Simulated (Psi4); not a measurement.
# HF/def2-SVP run of C6H6 (fulvene)

Aim: the vertical singlet–triplet gap of C6H6 (fulvene) at HF/def2-SVP, from 2 runs. 

The results are computed with Psi4 1.11.

1 further run of the same task is left out (set aside as unsound or not needed).

**The experiment to reproduce.**

From NIST CCCBDB, for the gas: dipole moment 0.42 D.

How close the calculation comes is told below.

### Step 1. The system as given

The species is C6H6 (12 atoms), meant as a singlet with charge 0. As SMILES, `C=C1C=CC=C1`. Geometry: relaxed at PBE0-D4/def2-TZVP.

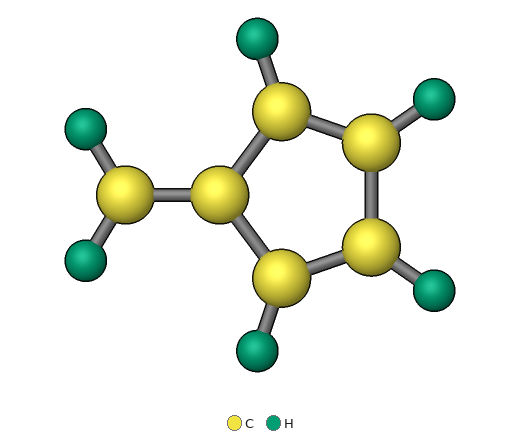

Viewed from a chosen angle; carbon yellow, hydrogen teal.

### Step 2. Energy and forces at HF/def2-SVP

File c6h6.py:

```python
import psi4

psi4.set_memory(1600000000)
psi4.set_num_threads(1)
psi4.core.set_output_file('output.dat', False)

geom = psi4.geometry("""
0 1
C     -0.818100    -1.597600     0.906600
C     -0.269900    -0.537800     0.305500
C      0.652900     0.430400     0.902600
C      0.964800     1.337500    -0.041700
C      0.261500     0.997400    -1.282700
C     -0.471600    -0.113400    -1.081700
H     -1.493400    -2.259800     0.376500
H     -0.605400    -1.830200     1.944100
H      1.002400     0.394600     1.924400
H      1.624900     2.186300     0.076600
H      0.333200     1.561600    -2.202900
H     -1.104400    -0.624200    -1.793300
symmetry c1
no_reorient
no_com
""")

psi4.set_options({
    'basis': 'def2-SVP',
    'puream': True,
    'e_convergence': 1e-09,
    'd_convergence': 1e-08,
    'scf_type': 'pk',
})

energy_value, wavefunction = psi4.gradient('hf', return_wfn=True)
psi4.oeprop(wavefunction, 'DIPOLE', 'QUADRUPOLE', 'MULLIKEN_CHARGES', title='HF')
print('gradient / Eh bohr^-1')
print(energy_value.np.round(6))
print(f'energy = {wavefunction.energy():.10f} Eh')
for k, v in sorted(psi4.core.scalar_variables().items()):
    print(f'{k:45s} {v:18.10f}')
```

Command:

```console
python c6h6.py
```

output.dat:

```text
[...]
  Running in c1 symmetry.
[...]
  Nuclear repulsion =  201.663546874712381
[...]
  Multiplicity = 1
[...]
  Nalpha       = 21
  Nbeta        = 21
[...]
    Number of basis functions: 114
[...]
   @RHF iter   1:  -230.35943638632517   -3.89050e-01   3.55442e-03 DIIS/ADIIS
[...]
   @RHF iter  12:  -230.47656624417081   -2.81943e-11   9.76437e-09 DIIS
[...]
    Orbital Energies [Eh]
    ---------------------
    Doubly Occupied:
       1A    -11.255007     2A    -11.240053     3A    -11.232200
       4A    -11.231516     5A    -11.225811     6A    -11.225774
       7A     -1.157128     8A     -1.018398     9A     -0.959595
      10A     -0.852030    11A     -0.738731    12A     -0.722081
      13A     -0.687682    14A     -0.607324    15A     -0.565892
      16A     -0.559078    17A     -0.522636    18A     -0.505676
      19A     -0.492676    20A     -0.346181    21A     -0.310694
[...]
  @RHF Final Energy:  -230.47656624417081
   => Energetics <=
    Nuclear Repulsion Energy =            201.6635468747123809
    One-Electron Energy =                -709.3678959918875080
    Two-Electron Energy =                 277.2277828730043439
    Total Energy =                       -230.4765662441707832
[...]
  -Total Gradient:
     Atom            X                  Y                   Z
    ------   -----------------  -----------------  -----------------
       1       -0.002298712455    -0.004396575287     0.002451914460
       2        0.007377109504     0.014354417359    -0.008208186218
       3       -0.006896219230    -0.011245931472     0.003410564045
       4       -0.002077885475     0.003350206957    -0.012296598067
       5        0.008064415678     0.008235283158     0.005685207646
       6       -0.003903319824    -0.009782036457     0.008683633101
       7       -0.000683587093    -0.000530498513    -0.000860352629
       8        0.000447141955     0.000000542331     0.001207797444
       9       -0.000107641706    -0.000467542250     0.000649884871
      10        0.000424654811     0.000637623525    -0.000096232461
      11        0.000178753597     0.000523539019    -0.000564513947
      12       -0.000524709762    -0.000679028370    -0.000063118244
[...]
 Multipole Moments:
 ------------------------------------------------------------------------------------
     Multipole            Electronic (a.u.)      Nuclear  (a.u.)        Total (a.u.)
 ------------------------------------------------------------------------------------
 L = 1.  Multiply by 2.5417464519 to convert [e a0] to [Debye]
 Dipole X            :         -3.2652771            3.1651023           -0.1001748
 Dipole Y            :         -4.9697601            4.7759048           -0.1938553
 Dipole Z            :          2.7989544           -2.6890803            0.1098741
 Magnitude           :                                                    0.2443096
 L = 2.  Multiply by 1.3450342976 to convert [e a0^2] to [Debye ang]
 Quadrupole XX       :       -105.8549098           78.2520986          -27.6028112
 Quadrupole XY       :       -102.9100252          105.9456542            3.0356290
[...]
  Mulliken Charges: (a.u.)
   Center  Symbol    Alpha    Beta     Spin     Total
       1     C     2.99910  2.99910  0.00000  0.00180
       2     C     3.08407  3.08407  0.00000 -0.16814
       3     C     3.00177  3.00177  0.00000 -0.00355
       4     C     3.02167  3.02167  0.00000 -0.04333
       5     C     3.02167  3.02167  0.00000 -0.04333
       6     C     3.00180  3.00180  0.00000 -0.00359
       7     H     0.47149  0.47149  0.00000  0.05701
       8     H     0.47147  0.47147  0.00000  0.05706
       9     H     0.48309  0.48309  0.00000  0.03383
      10     H     0.48041  0.48041  0.00000  0.03919
      11     H     0.48040  0.48040  0.00000  0.03920
[...]
```

Standard output:

```text
gradient / Eh bohr^-1
[[-2.2990e-03 -4.3970e-03  2.4520e-03]
 [ 7.3770e-03  1.4354e-02 -8.2080e-03]
 [-6.8960e-03 -1.1246e-02  3.4110e-03]
 [-2.0780e-03  3.3500e-03 -1.2297e-02]
 [ 8.0640e-03  8.2350e-03  5.6850e-03]
 [-3.9030e-03 -9.7820e-03  8.6840e-03]
 [-6.8400e-04 -5.3000e-04 -8.6000e-04]
 [ 4.4700e-04  1.0000e-06  1.2080e-03]
 [-1.0800e-04 -4.6800e-04  6.5000e-04]
 [ 4.2500e-04  6.3800e-04 -9.6000e-05]
 [ 1.7900e-04  5.2400e-04 -5.6500e-04]
 [-5.2500e-04 -6.7900e-04 -6.3000e-05]]
energy = -230.4765662442 Eh
CURRENT ENERGY                                   -230.4765662442
CURRENT REFERENCE ENERGY                         -230.4765662442
DD SOLVATION ENERGY                                 0.0000000000
HF KINETIC ENERGY                                 229.3918305887
HF POTENTIAL ENERGY                              -459.8683968329
HF TOTAL ENERGY                                  -230.4765662442
HF VIRIAL RATIO                                     2.0047287458
NUCLEAR REPULSION ENERGY                          201.6635468747
ONE-ELECTRON ENERGY                              -709.3678959919
PCM POLARIZATION ENERGY                             0.0000000000
PE ENERGY                                           0.0000000000
SCF ITERATION ENERGY                             -230.4765662442
SCF ITERATIONS                                     12.0000000000
SCF TOTAL ENERGY                                 -230.4765662442
TWO-ELECTRON ENERGY                               277.2277828730
```

It took 11 s on 1 thread of Intel Xeon Platinum 8488C (Sapphire Rapids), shared host; peak memory 0.5 GiB.

### Step 3. The triplet: a single-point energy at UHF/def2-SVP

File calc.in:

```
memory 1600 MB

molecule m {
  0 3
  C     -0.818100    -1.597600     0.906600
  C     -0.269900    -0.537800     0.305500
  C      0.652900     0.430400     0.902600
  C      0.964800     1.337500    -0.041700
  C      0.261500     0.997400    -1.282700
  C     -0.471600    -0.113400    -1.081700
  H     -1.493400    -2.259800     0.376500
  H     -0.605400    -1.830200     1.944100
  H      1.002400     0.394600     1.924400
  H      1.624900     2.186300     0.076600
  H      0.333200     1.561600    -2.202900
  H     -1.104400    -0.624200    -1.793300
  symmetry c1
}

set {
  basis def2-SVP
  reference uhf
  puream true
  e_convergence 1e-09
  d_convergence 1e-08
  scf_type pk
  maxiter 200
}

energy_value, wavefunction = energy("hf", return_wfn=True)
print_variables()
```

Command:

```console
psi4 -n 1 calc.in calc.out
```

calc.out:

```text
[...]
  Running in c1 symmetry.
[...]
  Nuclear repulsion =  201.663546874712381
[...]
  Multiplicity = 3
[...]
  Nalpha       = 22
  Nbeta        = 20
[...]
    Number of basis functions: 114
[...]
   @UHF iter   1:  -230.27356844022435   -3.03182e-01   3.63786e-03 ADIIS/DIIS
[...]
   @UHF iter  20:  -230.41461298943705    2.58069e-11   5.48092e-09 DIIS
[...]
   @S^2 Observed:                2.145979207E+00
[...]
    Orbital Energies [Eh]
    ---------------------
    Alpha Occupied:
       1A    -11.250323     2A    -11.250310     3A    -11.242626
       4A    -11.241810     5A    -11.215794     6A    -11.213524
       7A     -1.181303     8A     -1.015441     9A     -1.005929
      10A     -0.866398    11A     -0.753947    12A     -0.742794
      13A     -0.682562    14A     -0.594968    15A     -0.585242
      16A     -0.564665    17A     -0.560752    18A     -0.529183
      19A     -0.492313    20A     -0.404164    21A     -0.403684
      22A     -0.228902
    Alpha Virtual:
      23A      0.181799    24A      0.192603    25A      0.217546
[...]
  @UHF Final Energy:  -230.41461298943705
   => Energetics <=
    Nuclear Repulsion Energy =            201.6635468747123809
    One-Electron Energy =                -709.2173935542050458
    Two-Electron Energy =                 277.1392336900556188
    Total Energy =                       -230.4146129894370461
  UHF NO Occupations:
  HONO-2 :   20  A 1.9356984
  HONO-1 :   21  A 1.0000000
[...]
 Multipole Moments:
 ------------------------------------------------------------------------------------
     Multipole            Electronic (a.u.)      Nuclear  (a.u.)        Total (a.u.)
 ------------------------------------------------------------------------------------
 L = 1.  Multiply by 2.5417464519 to convert [e a0] to [Debye]
 Dipole X            :          0.5836305           -0.4862972            0.0973333
 Dipole Y            :          1.1288198           -0.9411144            0.1877054
 Dipole Z            :         -0.6399926            0.5334308           -0.1065619
 Magnitude           :                                                    0.2367752
[...]
```

It took 6 s on 1 thread of Intel Xeon Platinum 8488C (Sapphire Rapids), shared host; peak memory 0.51 GiB.

### Step 4. Summary of results

At HF/def2-SVP:

```
                                        quantity          value
                           singlet: total energy  -230.47657 Eh
                          singlet: dipole moment         0.62 D
                            singlet: HOMO energy       -8.45 eV
                            singlet: LUMO energy        1.87 eV
                          singlet: HOMO–LUMO gap       10.32 eV
               singlet: largest force on an atom     0.931 eV/Å
                           triplet: total energy  -230.41461 Eh
                          triplet: dipole moment         0.60 D
     triplet: HOMO energy (highest over α and β)       -6.23 eV
      triplet: LUMO energy (lowest over α and β)        0.43 eV
                                   triplet: ⟨S²⟩          2.146
vertical energy of the triplet above the singlet       1.686 eV
```

In words: At this shape the triplet lies 1.69 eV (163 kJ/mol) above the singlet. The largest force (singlet) is 0.93 eV/Å: the shape isn't a stationary point for this species at this level. At HF/def2-SVP: Experiment gives 0.42 D for the dipole moment (NIST CCCBDB), so the computed value is 0.20 D (48 %) too high. ⟨S²⟩ (triplet) is 2.15 where a pure triplet has 2.00: the reference is spin-contaminated.
